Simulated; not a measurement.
# Atomic motion in the optical modes of SnSe₂

SnSe₂ in the trigonal space group P3̄m1, a = 3.840 Å and c = 6.009 Å. The arrows show how the atoms move in two of the vibrations at the zone centre; half a period later all arrows turn round. Modes computed with PBE+D3(BJ) by linear response, at the computed lattice constants.

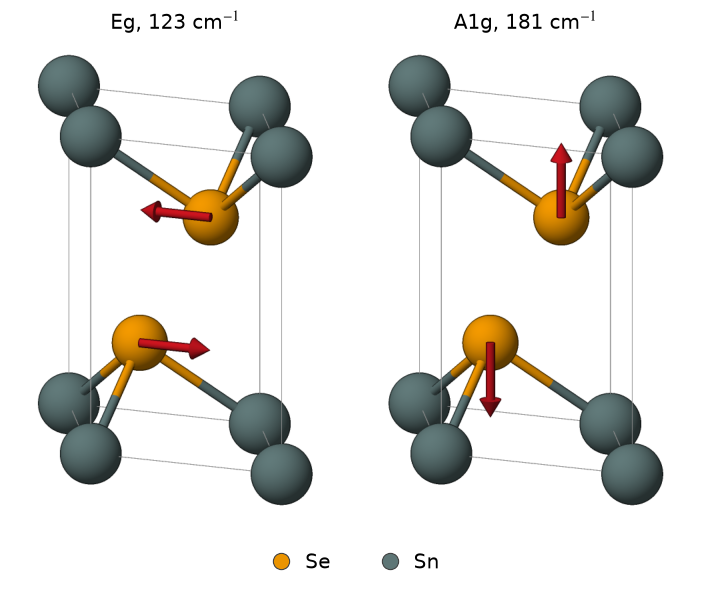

The Eg mode at 123 cm⁻¹ is twofold, so the motion can also point elsewhere; in it only Se atoms move. The A1g mode at 181 cm⁻¹: only Se atoms move.

Measured cost: 9.7 min on 8 threads of Arm Neoverse N1, shared host (DFPT phonons, PBE+D3(BJ), SnSe2, 3 atoms, k-mesh 26×26×12, cutoff 420 eV).
